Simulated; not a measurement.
# Phonon dispersion of KThCuS₃

KThCuS₃ in the orthorhombic space group Cmcm, a = 4.044 Å, b = 14.043 Å and c = 10.489 Å. The phonons were computed with PBEsol by density-functional perturbation theory on 4 × 4 × 1 wavevectors.

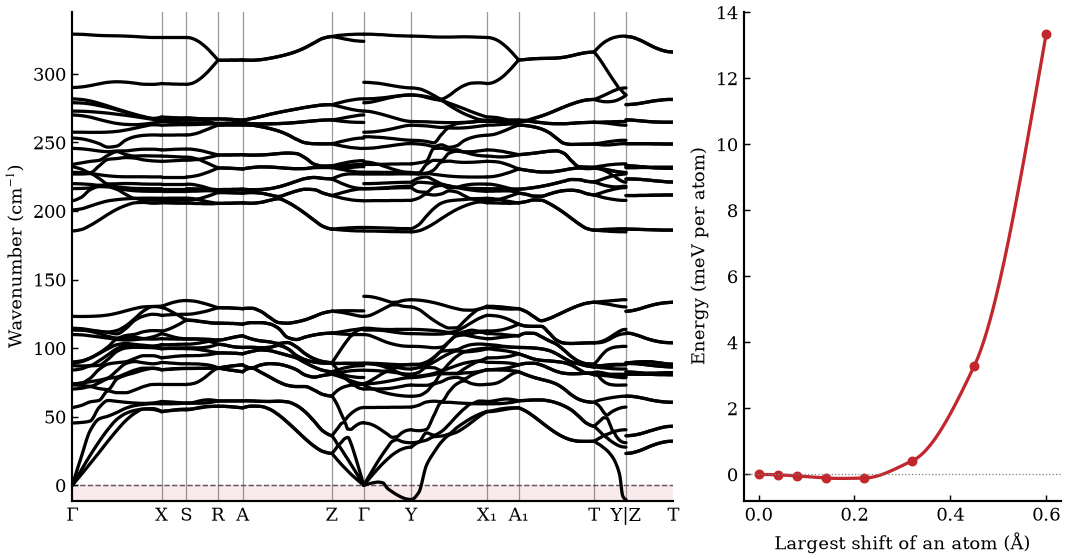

Imaginary frequencies are drawn below zero, as usual. One branch dips below zero; the softest mode has 10.4i cm⁻¹, at Y. A static lattice of this kind isn't a minimum of the energy with PBEsol: displacing the atoms along the softest mode lowers it. The right-hand panel shows the energy as the atoms are moved along this pattern in the fixed cell: it falls to −0.11 meV per atom at a shift of about 0.22 Å and then rises again, one side of a double well. So small an imaginary frequency can change sign with the volume or the settings. Whether the structure survives at higher temperature isn't settled by this: that takes anharmonic calculations.

Along one cell axis the force constants reach over a single cell, so the dispersion in that direction is only rough.

Measured cost: 60 s on 1 × NVIDIA GB200 with 16 threads of Arm Neoverse V2, shared host (DFPT phonons, PBEsol, KThCuS3, 12 atoms, k-mesh 8×8×4, cutoff 420 eV, q-mesh 4×4×1).
